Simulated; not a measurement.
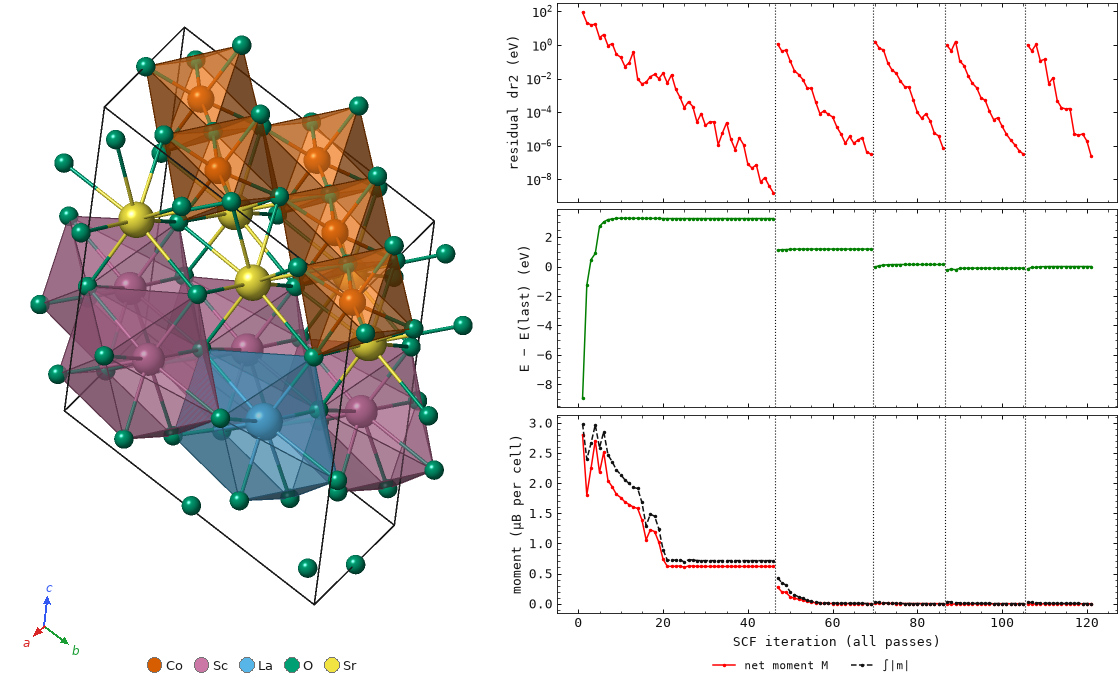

Beside the plot: the structure.

The plot shows the SCF iterations of a calculation: density residual dr2, Harris–Foulkes energy less its last value, magnetic moments. Each stretch between dotted lines is the SCF of one geometry step of a relaxation. dr2 is the charge part; the magnetisation has a residual of its own.

The run: Sr5LaSc4Co5O20 (35 atoms in the cell), by DFT PBEsol, scalar-relativistic, plane waves, PAW; cutoff 420 eV, 4×4×4 k-mesh, Gaussian smearing of 0.05 eV, collinear spins.

### How did this run end?

It was still iterating, at step 121, when the time limit ended it. There are 5 passes, of 46, 23, 17, 19 and 16 iterations. In pass 5, the residual is still falling at the last step (down to 2.5 × 10⁻⁷). The program keeps the magnetisation out of the quasi-Newton mixer until iteration 11 and then restarts the mixer with it.

### How do the moments develop?

The net moment goes from 2.8 to 0.0 μB per cell, though in an unconverged run this needn't be final.

The PBEsol cell relaxation behind this (35 atoms in its input) was stopped at its time limit after 17 min of wall time on 8 threads of Intel Xeon 6975P-C (Granite Rapids), with a peak memory of 5.8 GiB. The host was shared, and the program was a development build.
